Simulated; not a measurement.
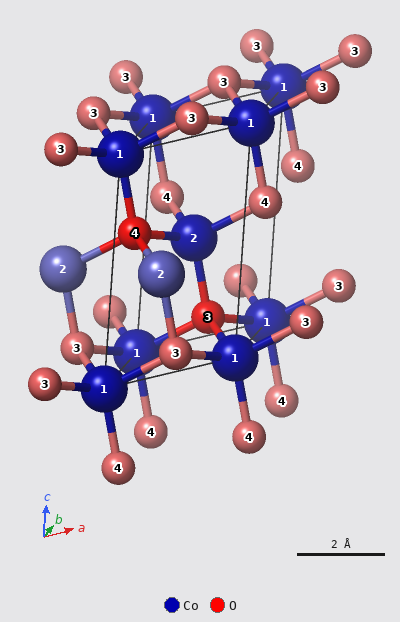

**Figure 1.** The structure as given in the input (ball-and-stick view of the reduced cell, seen slightly off an axis; neighbours outside the cell are drawn fainter; atoms are numbered from 1 in the order of the input).

**Run report: CoO, single-point calculation**

CoO (4 atoms in the cell), computed with DFT PBE, scalar-relativistic, plane waves, PAW; levels and slopes on a dense k mesh at the converged density, spin-polarised.

The structure derives from a Materials Project entry. Figures and captions count atoms from 1; the log counts them from 0 in places.

Input file:
```yaml
crystal:
  lattice:
    - [1.60221984, 0.92504206, 5.13294178]
    - [-1.60221984, 0.92504206, 5.13294178]
    - [0.0, -1.85008411, 5.13294178]
  atoms:
    - { symbol: Co, position: [0.99948773, 0.99948773, 0.99948773], spin: -3.0 }
    - { symbol: Co, position: [0.49949059, 0.49949059, 0.49949059], spin: 3.0 }
    - { symbol: O, position: [0.37549553, 0.37549553, 0.37549553] }
    - { symbol: O, position: [0.8755255, 0.8755255, 0.8755255] }
basis:
  ecutwfc: 420
kpoints:
  mp_grid: { grid: [18, 18, 18] }
hamiltonian:
  xc: pbe
scf:
  occupations: { method: gaussian, width: 0.05 }
output:
  forces: true
  eigenvalues: true
  eigenstates:
    nscf_kmesh: { grid: [18, 18, 18] }
    top_band: c6
    de_dk: true
    localisation: true
  stress: true
  populations: true
checkpoint:
  write: ck
  compress: false
  write_wavefunctions: false
  write_every: 100000
magnetization:
  spin_polarized: true
```

Machine: 2 threads of Intel Xeon @ 2.90GHz (Ice Lake), 32 GiB of memory available, shared host.

Launched with:
```bash
dft run input.yaml --threads 2 --pin off --max-ram 5120MiB --backend cpu --events-out ev --progress --plain --runs-dir out
```

Output:
```
basis.fft_grid_basis auto: the FFT boxes are laid along the combinations [[1, 0, -1], [0, 1, -1], [0, 0, 1]] of the cell's own vectors, 3.204, 3.204 and 5.456 Å long. The dense box has 24×24×40 points. Along the cell's own vectors, as sized, it would have 40×40×40, 2.78 times as many. Of the 6 symmetry operations that the crystal satisfies within crystal.symmetry.tolerance (time reversal apart; of a slab, those that keep its plane) the dense box along the cell's own vectors carries 6, and the one as laid loses 4 of those. basis.fft_grid_basis: typed keeps the cell's own vectors: state it where this run's energies or levels are differenced outside the engine with another run's, or held beside a run that keeps those vectors.
Engine: dft, x86_64-unknown-linux-gnu
Pseudopotentials: kind: paw
Pseudopotential: Co, paw, valence charge 17, recommended cutoff 420 eV (normal), Co.paw
Pseudopotential: O, paw, valence charge 6, recommended cutoff 420 eV (normal), O.paw
Functional definition: PBE
  parameter kappa = 0.804
  parameter beta = 0.06672455060314922
  exchange = pbe_x(kappa = kappa, mu = beta*pi^2/3)
  correlation = pbe_c(beta = beta)
Crystal: 4 atoms, lattice volume = 45.646 Å³
Basis set: ecut = 420 eV, 911 PW (Γ), FFT grids on a1−a3, a2−a3, a3, exchange–correlation on 48×48×80 points (8 copies of the dense FFT grid, shifted against one another)
Bands: 32, of which v1, the nominal top of the filled ones, is band 23 counted from 1 (22 counted from 0)
Symmetry: 6 space group operations
Space group: R3m (ITA 160), of the structure as read, at distance tolerance 3.6e-5 Å
Magnetic group: BNS 160.65 (UNI 1295), of the structure as read, at distance tolerance 3.6e-5 Å
k-points: 580 of 5832 (time reversal used)
Non-local potential: Co, projectors of the file, l = 0: 3, l = 1: 2, l = 2: 3, l = 3: 1
Non-local potential: O, projectors of the file, l = 0: 2, l = 1: 2, l = 2: 1
PAW form: soft (Blöchl's): semilocal exchange-correlation on the pseudo side does not see the compensation charge
PAW one-centre angular grid: Co, 590 points (default); XC on 64 Gauss nodes
PAW one-centre angular grid: O, 110 points (default); XC on 64 Gauss nodes
Initial density: superposition of atomic densities (chi_scale 0.1, normalization cell, long waves kept (reshape's long-wave potential 0.00 eV rms))
Starting moments: Σ|m| = 6 μB on 2 of 4 sites
Starting magnetic order: compensated ferrimagnet; no operation exchanges its spin sublattices
Initial wavefunctions: pseudopotential atomic-orbital guess
Functional: x = pbe(κ = 0.804, μ = 0.2195149727645171), c = pbe(β = 0.06672455060314922)
SCF iter   1: F=—  HF=-11383.235599 eV  |F-HF|=—  |Δ(HF+E_count)|=         —  Δρ=1.03e-1 (↑1.03e-1 ↓1.03e-1)  dr2=9.33e0  dr2_m=1.51e0  M=-0.000 μB ∫|m|=4.544 μB  β_m=0.30  ethr=3.10e-3  ⟨swp⟩=5.6  Hψ=141853  notcnv=0  defer=31
Mixer restart at iter 1: flushing history
preconditioner: auto → Kerker (q_TF=auto, 2.732 Å⁻¹)  [metal: Δε(μ)=0.000 eV  Ē_g=11.517 eV  σ=0.050 eV  W_gap=0.00  n_scr=16 (ndim 8)  ℏωp=30.1 eV  f_vac=0.000  D(μ)=5.59/eV (n_scr^D=90)]
spin=Collinear: Kerker preconditioning applied to the charge; magnetization (m = ρ↑ − ρ↓) channel mixes plain (no charge-response kernel on spin).
SCF iter   2: F=—  HF=-11384.247724 eV  |F-HF|=—  |Δ(HF+E_count)|=    1.01e0  Δρ=4.89e-2 (↑4.89e-2 ↓4.89e-2)  dr2=1.74e0  dr2_m=4.96e-1  M=-0.000 μB ∫|m|=4.824 μB  β_m=0.40  ethr=3.10e-3  ⟨swp⟩=3.0  Hψ=82433  notcnv=0  defer=4382
SCF iter   3: F=—  HF=-11384.894567 eV  |F-HF|=—  |Δ(HF+E_count)|=   6.47e-1  Δρ=2.69e-2 (↑2.69e-2 ↓2.69e-2)  dr2=5.37e-1  dr2_m=1.50e-1  M=-0.000 μB ∫|m|=4.868 μB  β_m=0.63  ethr=3.10e-3  ⟨swp⟩=2.1  Hψ=51925  notcnv=0  defer=4356
SCF iter   4: F=—  HF=-11385.002949 eV  |F-HF|=—  |Δ(HF+E_count)|=   1.08e-1  Δρ=1.13e-2 (↑1.13e-2 ↓1.13e-2)  dr2=1.01e-1  dr2_m=9.02e-3  M=0.000 μB ∫|m|=4.937 μB  β_m=0.82  ethr=1.17e-3  ⟨swp⟩=3.1  Hψ=67926  notcnv=0  defer=4336
SCF iter   5: F=—  HF=-11385.048279 eV  |F-HF|=—  |Δ(HF+E_count)|=         —  Δρ=2.97e-3 (↑2.97e-3 ↓2.96e-3)  dr2=6.54e-3  dr2_m=9.45e-4  M=0.000 μB ∫|m|=4.939 μB  β_m=0.82  ethr=2.19e-4  ⟨swp⟩=2.5  Hψ=67689  notcnv=0  defer=4368
Mixer restart at iter 5: flushing history
SCF iter   6: F=—  HF=-11385.051243 eV  |F-HF|=—  |Δ(HF+E_count)|=   2.96e-3  Δρ=1.94e-3 (↑1.90e-3 ↓1.94e-3)  dr2=4.78e-3  dr2_m=1.83e-4  M=0.000 μB ∫|m|=4.945 μB  β_m=0.88  ethr=1.42e-5  ⟨swp⟩=2.0  Hψ=68490  notcnv=0  defer=4368
SCF iter   7: F=—  HF=-11385.052136 eV  |F-HF|=—  |Δ(HF+E_count)|=   8.93e-4  Δρ=1.73e-3 (↑1.66e-3 ↓1.73e-3)  dr2=2.24e-3  dr2_m=4.28e-5  M=0.000 μB ∫|m|=4.942 μB  β_m=0.76  ethr=1.04e-5  ⟨swp⟩=2.0  Hψ=68545  notcnv=0  defer=4368
SCF iter   8: F=—  HF=-11385.051811 eV  |F-HF|=—  |Δ(HF+E_count)|=   3.26e-4  Δρ=3.12e-4 (↑3.12e-4 ↓2.67e-4)  dr2=1.04e-4  dr2_m=6.01e-6  M=0.000 μB ∫|m|=4.944 μB  β_m=0.88  ethr=4.87e-6  ⟨swp⟩=2.4  Hψ=63125  notcnv=0  defer=4368
SCF iter   9: F=—  HF=-11385.051936 eV  |F-HF|=—  |Δ(HF+E_count)|=   1.25e-4  Δρ=2.61e-4 (↑2.51e-4 ↓2.61e-4)  dr2=6.50e-5  dr2_m=6.17e-7  M=0.000 μB ∫|m|=4.944 μB  β_m=0.74  ethr=2.25e-7  ⟨swp⟩=2.0  Hψ=63224  notcnv=0  defer=4368
SCF iter  10: F=—  HF=-11385.051810 eV  |F-HF|=—  |Δ(HF+E_count)|=   1.26e-4  Δρ=9.43e-5 (↑9.43e-5 ↓8.99e-5)  dr2=8.78e-6  dr2_m=9.10e-8  M=0.000 μB ∫|m|=4.944 μB  β_m=0.71  ethr=1.41e-7  ⟨swp⟩=2.9  Hψ=63303  notcnv=0  defer=4368
SCF iter  11: F=—  HF=-11385.051809 eV  |F-HF|=—  |Δ(HF+E_count)|=   3.91e-7  Δρ=1.69e-5 (↑1.64e-5 ↓1.69e-5)  dr2=2.64e-7  dr2_m=1.42e-8  M=0.000 μB ∫|m|=4.944 μB  β_m=0.75  ethr=1.91e-8  ⟨swp⟩=2.7  Hψ=59252  notcnv=0  defer=4368
SCF iter  12: F=—  HF=-11385.051810 eV  |F-HF|=—  |Δ(HF+E_count)|=   3.20e-7  Δρ=1.21e-5 (↑9.71e-6 ↓1.21e-5)  dr2=1.23e-7  dr2_m=4.88e-9  M=0.000 μB ∫|m|=4.944 μB  β_m=0.88  ethr=5.74e-10  ⟨swp⟩=2.0  Hψ=55567  notcnv=0  defer=4368
SCF iter  13: F=—  HF=-11385.051810 eV  |F-HF|=—  |Δ(HF+E_count)|=   8.60e-8  Δρ=4.88e-6 (↑4.54e-6 ↓4.88e-6)  dr2=2.31e-8  dr2_m=6.49e-10  M=0.000 μB ∫|m|=4.944 μB  β_m=0.94  ethr=2.68e-10  ⟨swp⟩=2.0  Hψ=51081  notcnv=0  defer=4368
SCF iter  14: F=—  HF=-11385.051810 eV  |F-HF|=—  |Δ(HF+E_count)|=   1.67e-8  Δρ=1.20e-6 (↑9.47e-7 ↓1.20e-6)  dr2=1.69e-9  dr2_m=5.45e-11  M=0.000 μB ∫|m|=4.944 μB  β_m=0.96  ethr=5.03e-11  ⟨swp⟩=2.0  Hψ=52309  notcnv=0  defer=4368
SCF iter  15: F=—  HF=-11385.051810 eV  |F-HF|=—  |Δ(HF+E_count)|=   1.24e-9  Δρ=8.24e-7 (↑8.24e-7 ↓6.10e-7)  dr2=7.93e-10  dr2_m=1.01e-11  M=0.000 μB ∫|m|=4.944 μB  β_m=0.98  ethr=3.68e-12  ⟨swp⟩=2.0  Hψ=52160  notcnv=0  defer=4368
SCF iter  16: F=—  HF=-11385.051810 eV  |F-HF|=—  |Δ(HF+E_count)|=  5.89e-10  Δρ=3.06e-7 (↑3.06e-7 ↓2.04e-7)  dr2=8.02e-11  dr2_m=7.79e-12  M=0.000 μB ∫|m|=4.944 μB  β_m=0.93  ethr=1.72e-12  ⟨swp⟩=2.1  Hψ=47832  notcnv=0  defer=4368
SCF iter  17: F=—  HF=-11385.051810 eV  |F-HF|=—  |Δ(HF+E_count)|=  1.64e-11  Δρ=2.22e-7 (↑2.22e-7 ↓2.05e-7)  dr2=5.66e-11  dr2_m=8.53e-13  M=0.000 μB ∫|m|=4.944 μB  β_m=0.97  ethr=1.00e-12  ⟨swp⟩=1.5  Hψ=44475  notcnv=0  defer=4368
SCF iter  18: F=—  HF=-11385.051810 eV  |F-HF|=—  |Δ(HF+E_count)|=  1.27e-11  Δρ=2.00e-7 (↑2.00e-7 ↓1.81e-7)  dr2=4.32e-11  dr2_m=4.10e-13  M=0.000 μB ∫|m|=4.944 μB  β_m=0.93  ethr=1.00e-12  ⟨swp⟩=1.0  Hψ=37120  notcnv=0  defer=4368
SCF iter  19: F=—  HF=-11385.051810 eV  |F-HF|=—  |Δ(HF+E_count)|=  9.09e-12  Δρ=5.81e-8 (↑5.81e-8 ↓3.14e-8)  dr2=2.78e-12  dr2_m=1.03e-13  M=0.000 μB ∫|m|=4.944 μB  β_m=0.97  ethr=1.00e-12  ⟨swp⟩=1.0  Hψ=37120  notcnv=0  defer=4368
SCF iter  20: F=-11385.051810 eV  HF=-11385.051810 eV  |F-HF|=1.82e-12  |Δ(HF+E_count)|=  1.82e-12  Δρ=1.20e-8 (↑1.20e-8 ↓6.59e-9)  dr2=9.32e-14  dr2_m=6.19e-15  M=0.000 μB ∫|m|=4.944 μB  ethr=1.00e-12  ⟨swp⟩=8.9  Hψ=183255  notcnv=0
SCF 1 converged in 20 iterations: F = -11385.051810 eV  dr2 = 9.32e-14
  greatest PAW one-centre occupation: 1.003 electrons in one spin orbital (limit 2), on the Co atom at site 1 (counted from 0), in its partial waves of l = 1
```

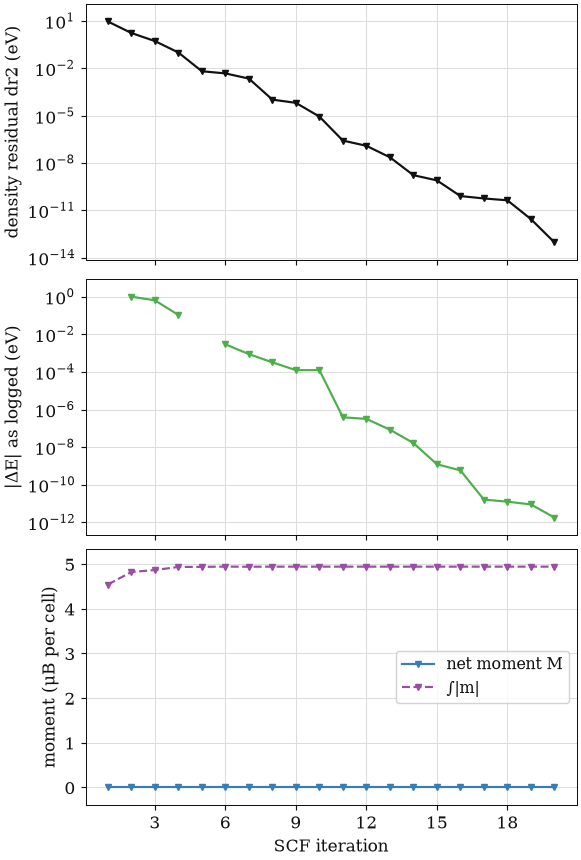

**Figure 2.** Convergence of the self-consistent field: density residual dr2, size of the energy change and magnetic moment against the SCF iteration. The residual falls at every step. The net moment stays at 0.0 μB per cell.

```
NSCF: frozen V_eff on 580 k-points
SCF converged after 20 iterations
Magnetization: 0.0000 μB (23.0000 up, 23.0000 down)
Absolute magnetization: 4.9441 μB (∫|ρ↑−ρ↓|, with the PAW one-centre terms)
Spin contamination: 2.4904 ħ² per cell (⟨S²⟩ above its minimum at these occupations)
Per-site moments (μB) at R_I (Å): [(-2.0661144128329525, 0.7874100005173499), (2.066483791582595, 0.7876185371846631), (-0.14479175100090574, 0.7876185371846631), (0.14470675945876257, 0.7874100005173499)]
Free energy (F): -11385.051810 eV
Harris-Foulkes:  -11385.051810 eV  (|F-HF|=1.82e-12)
Internal energy: -11385.051765 eV  (E = F + TS)
E sigma→0 (E₀):  -11385.051788 eV
Entropy (-TS):   -0.000045 eV (-0.011 meV/atom)
Fermi energy:    11.429766 eV
--- Per-component energies (eV) ---
  E_band       = -734.007630
  E_kinetic    = 1238.789409
  E_local      = -7747.927765  (includes V_loc(G=0)·N_el)
  E_nonlocal   = 1024.330644
  E_hartree    = 3197.627004
  E_xc         = -457.759855
  E_vxc        = -588.201198  (∫ρ·V_xc dr)
  E_paw        = -3352.706592  (= ΣΔE_a)
  E_vpaw       = -1056.257951  (= ΣTr[D̂ρ^β])
  E_aug_tail   = 0.005221  (compensation charges beyond the density's cutoff)
  E_ewald      = -5287.409831
  E_smearing   = -0.000045  (= −TS)
  E_closure    = -0.000000  (closes the sum)
  Σ components = -11385.051810   (vs F -11385.051810, Δ=0.00e0)
--- Forces (eV/Å), atoms counted from 1 ---
  atom   1  Co     0.00000000    -0.00000000    -0.13491534
  atom   2  Co     0.00000000    -0.00000000    -0.13817126
  atom   3  O     -0.00000000     0.00000000     0.14011077
  atom   4  O     -0.00000000     0.00000000     0.13297162
  max |Σ_I F_I| component: 4.20e-6 eV/Å
--- Stress (GPa, compression-positive) ---
       -0.162021       0.000000       0.000000
        0.000000      -0.162021      -0.000000
        0.000000      -0.000000      -2.352312
  P = ⅓ Tr σ = -0.8921 GPa (-8.921 kbar)
--- Band table (eV; the first three rows and the last of 1160) ---
  k-point 0 ↑: bands = ["-85.3072", "-82.6305", "-48.7455", "-48.5158", "-48.5158", "-46.1183", "-45.9045", "-45.9045", "-8.7586", "-8.0337", "4.3108", "5.2219", "5.2219", "5.3523", "6.1561", "6.1561", "9.1993", "9.1993", "9.5299", "10.3284", "10.3284", "11.0850", "11.0850", "11.4392", "13.0278", "13.3713", "13.3713", "16.9795", "18.6823", "24.7138", "24.7138", "25.3467"]
  k-point 1 ↑: bands = ["-85.3072", "-82.6304", "-48.7455", "-48.5163", "-48.5160", "-46.1183", "-45.9050", "-45.9046", "-8.7420", "-8.0270", "4.3406", "5.1830", "5.2335", "5.3608", "6.1095", "6.1624", "9.1836", "9.1956", "9.5071", "10.3137", "10.3152", "11.0080", "11.0821", "11.6055", "13.0026", "13.3371", "13.3509", "17.1016", "18.6927", "24.3944", "24.7344", "25.0975"]
  k-point 2 ↑: bands = ["-85.3071", "-82.6303", "-48.7453", "-48.5176", "-48.5163", "-46.1181", "-45.9065", "-45.9050", "-8.6937", "-8.0079", "4.4269", "5.0749", "5.2669", "5.3850", "5.9833", "6.1799", "9.1270", "9.1857", "9.4481", "10.2756", "10.2800", "10.8828", "11.0711", "11.9707", "12.9426", "13.2453", "13.2907", "17.4414", "18.7244", "23.6904", "24.4925", "24.7838"]
  k-point 579 ↓: bands = ["-85.3075", "-82.6301", "-48.7456", "-48.5161", "-48.5161", "-46.1179", "-45.9042", "-45.9042", "-8.5283", "-8.2773", "4.4549", "4.8629", "5.2633", "5.2633", "6.1570", "6.1570", "9.1005", "9.1005", "9.9730", "10.1074", "10.1074", "11.3810", "11.3810", "12.2533", "13.3436", "13.3436", "13.8450", "14.3058", "21.6956", "21.9591", "25.1386", "25.1386"]
--- Löwdin populations: 4 sites ---
  site symbol       q [e]    m [muB]
     0     Co     15.9586    -2.2238
     1     Co     15.9588     2.2240
     2      O      6.8912    -0.2089
     3      O      6.8912     0.2087
  spilling = 0.006524 (of n_electrons = 46.000000)
--- Fermi surface from the table of eigenstates not read: on its mesh, or on one of the eight of every second point, the electrons fill whole bands (an insulator's do; a metal wants a denser output.eigenstates.nscf_kmesh) ---
```

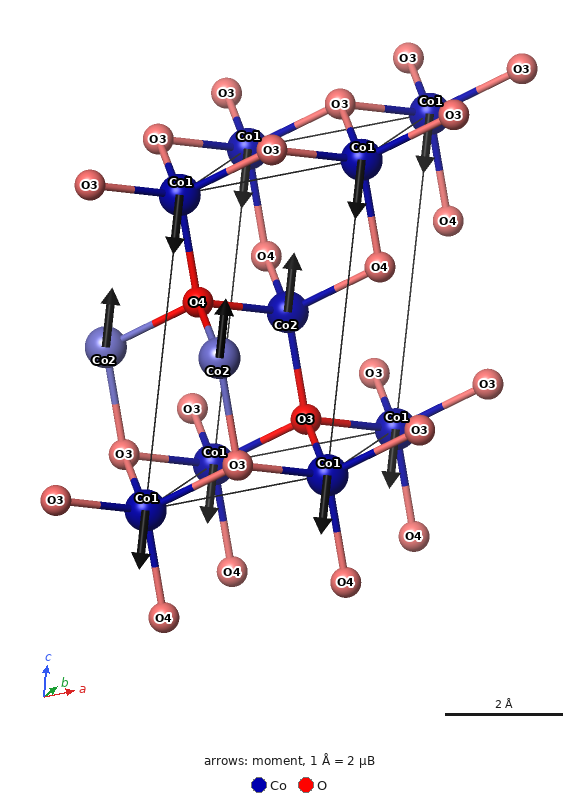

**Figure 3.** Magnetic moments of the sites as black arrows (ball-and-stick view of the reduced cell, seen slightly off an axis; neighbours outside the cell are drawn fainter; atoms are numbered from 1 in the order of the input); small moments hardly show. The run is collinear, so the axis drawn is arbitrary. Site moments: Co2 (2.07 μB); Co1 (−2.07 μB); O3 (−0.14 μB); O4 (0.14 μB). They are counted near the atoms and needn't add up to the moment of the cell.

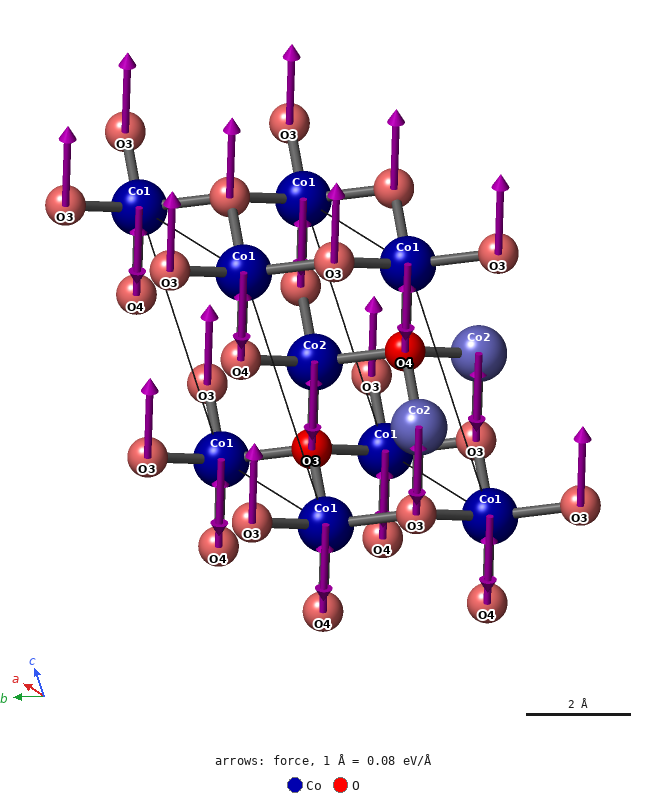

**Figure 4.** Forces on the atoms as pink arrows (ball-and-stick view of the reduced cell, seen at an oblique angle; neighbours outside the cell are drawn fainter; atoms are numbered from 1 in the order of the input). The largest act on O3 (0.14 eV/Å); Co2 (0.14 eV/Å); Co1 (0.13 eV/Å); O4 (0.13 eV/Å). The geometry is not a stationary point of this energy.

Summary:

- outcome: converged
- space group (tolerance 0.01 Å): R3m (160)
- electrons treated: 46
- free energy: −11385.0518 eV
- Fermi energy: 11.430 eV
- band gap: 0.06 eV
- net moment of the cell: 0.00 μB
- integrated absolute moment: 4.94 μB
- pressure: −0.89 GPa
- largest force (length of the vector): 0.140 eV/Å
- wall time: 3 min (CPU time 5.8 min)
- peak memory: 1.5 GiB
